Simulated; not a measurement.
HfSiF (3 atoms in the cell), run with an electronic-structure code.

```
crystal:
  lattice:
    - [4.4217714092, -3.4e-09, 0.0]
    - [-2.2108857017, 3.8293663718, 0.0]
    - [0.0, 0.0, 2.7149145419]
  atoms:
    - { symbol: Hf, position: [0.0, 0.0, 0.0] }
    - { symbol: Si, position: [0.6666666667, 0.3333333333, 0.5] }
    - { symbol: F, position: [0.3333333333, 0.6666666667, 0.5] }
basis:
  ecutwfc: 420
kpoints:
  mp_grid: { grid: [1, 1, 1] }
hamiltonian:
  xc: pbe
scf:
  occupations: { method: gaussian, width: 0.1 }
  max_iter: 50
output:
  forces: true
  eigenvalues: true
  stress: true
```

Run as:
```bash
dft run input.yaml --threads 1 --pin off --max-ram 2560MiB --backend cpu --events-out ev --progress --plain --runs-dir out
```

Q: What does the convergence history look like?

A: It converged, after 16 iterations. The residual falls almost steadily, with no more than small rises or pauses. The input holds a fault (one k-point for a small cell). The SCF closed all the same, which doesn't make the results meaningful for the real system.

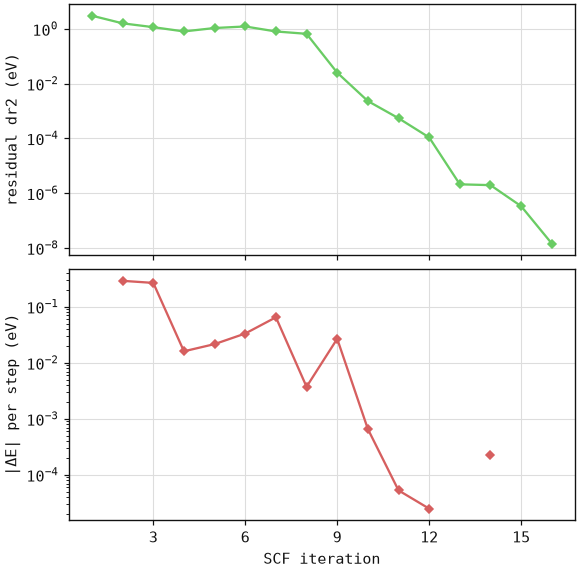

SCF iterations of a calculation: density residual dr2, step-to-step change of the Harris–Foulkes energy. Energy differences below 3 × 10⁻⁶ eV aren't drawn. The starting density is a sum of atomic densities corrected by a trained network.

Time and hardware: the run behind this (3 atoms in its input) took 1.5 s (wall time) on one thread of Intel Xeon at 2.7 GHz, with a peak memory of 0.3 GiB. The host was shared with other jobs. The program was a development build.
